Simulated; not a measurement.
Consider ScC (Fm-3m), space group Fm-3m.

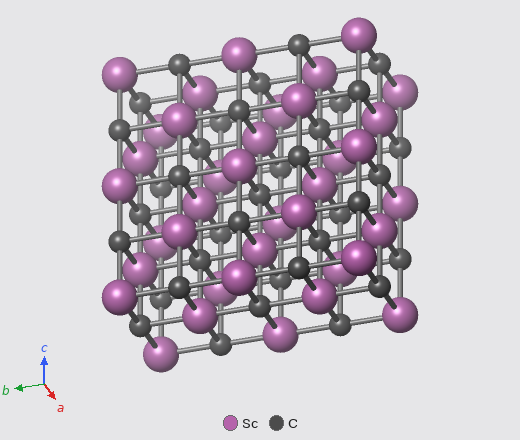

The structure (scandium purple, carbon dark grey). 1×2×2 conventional cells are drawn. Some periodic images of atoms are drawn too.

Symmetry: Fm-3m, No. 225, cubic system. The conventional cell has a = 4.633 Å, b = 4.633 Å, c = 4.633 Å, α = 90.00°, β = 90.00°, γ = 90.00°. Nearest to Sc lie 6 C at 2.32 Å. Nearest to C lie 6 Sc at 2.32 Å. Farther neighbours are not listed.

```
Sc C
1.0
     0.00000    2.31656    2.31656
     2.31656    0.00000    2.31656
     2.31656    2.31656    0.00000
Sc C
1 1
Direct
  0.00000 0.00000 0.00000
  0.50000 0.50000 0.50000
```

Computed with an electronic-structure code: DFT PBEsol, scalar-relativistic, plane waves, PAW; PAW set soft_1. Settings: cutoff 420 eV, 16×16×16 k-mesh, Methfessel-Paxton occupations, smearing width 0.2 eV, PAW set soft 1. With no gap, or one that is small against the smearing, the frequencies hang on the k mesh and the smearing, most of all near Kohn anomalies. The phonon runs are without spin polarisation, although the cell has an odd electron count. The PAW files were made for PBE and serve the other functionals too.

Patterns of degenerate modes are one choice out of their space.

Question: What does the calculation give for the vibrational modes at Γ?

2 atoms give 6 modes, of which three are translations at zero and 3 are optical. In the optical mode the centre of mass rests, so C takes the share M(Sc)/(M(C) + M(Sc)) = 79 % of the kinetic energy. The highest mode in this list at Γ lies at 445.7 cm⁻¹.

The modes at Γ (shares of kinetic energy by element, %):

| mode | frequency (cm⁻¹) | symmetry | Sc % | C % |
| --- | --- | --- | --- | --- |
| 1 | 0.0 | acoustic | 79 | 21 |
| 2 | 0.0 | acoustic | 79 | 21 |
| 3 | 0.0 | acoustic | 79 | 21 |
| 4 | 445.7 | T1u | 21 | 79 |
| 5 | 445.7 | T1u | 21 | 79 |
| 6 | 445.7 | T1u | 21 | 79 |

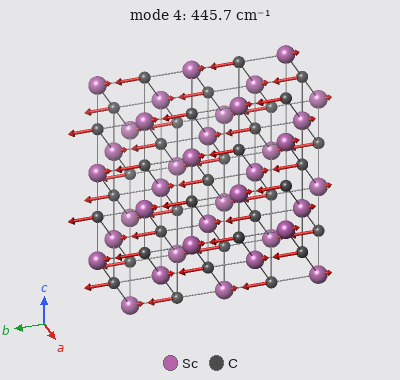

Displacement patterns of mode 4 at Γ; arrows are exaggerated. 1×2×2 conventional cells are drawn.

Cost of the run (DFPT phonons, PBEsol, ScC, 2 atoms, k-mesh 16×16×16, cutoff 420 eV): 7.6 s of wall time on 4 threads of Arm Neoverse V1, shared host.

[Logs are printed without paths, hosts, clocks, repeated set-up lines and the standing remarks that a program may print on its own settings, such as how far it seeks lower states.]

[Hosts, paths, dates, database ids (printed as entryN), source tags and the programs' standing remarks are cut or masked in the printed files.]
